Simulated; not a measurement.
# Density of states and valence spectrum of MoSi₂

MoSi₂ (space group I4/mmm, No. 139), a = 3.200 Å and c = 7.861 Å. Calculated with the PBE functional (a plane-wave cutoff of 420 eV and 18 × 18 × 18 k-points); the density of states was taken on 24 × 24 × 24 k-points. Each shell's density of states is weighted with its atomic cross section and its angular factor (unpolarised light, analyser at 60°) and broadened (Gaussian of 0.6 eV, Lorentzian of 0.05 eV).

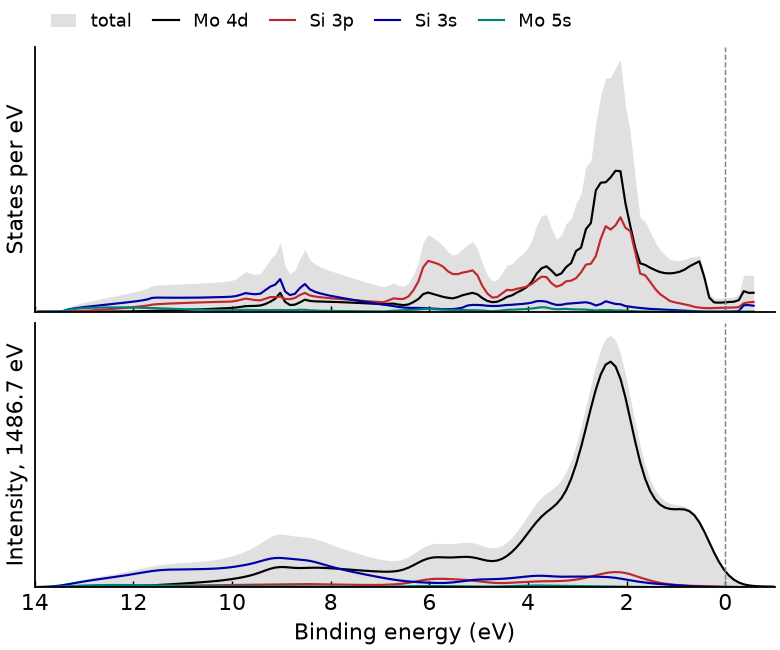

Of the filled states in the plot 41 % are Mo 4d, but they give 72 % of the intensity that these states yield at 1486.7 eV, since their cross section per electron is the larger one. In the plot the spectrum peaks at 2.3 eV (Mo 4d, 89 %), 5.2 eV (Mo 4d, 67 %) and 9.0 eV (Si 3s, 55 %).

Measured spectra hold satellites and a background too, and their peaks are shifted by self-energy effects.

Measured cost: 12 s on 8 threads of Arm Neoverse N1, shared host (SCF and DOS, PBE, Si2Mo, 3 atoms, k-mesh 18×18×18, cutoff 420 eV, dense mesh 24×24×24).
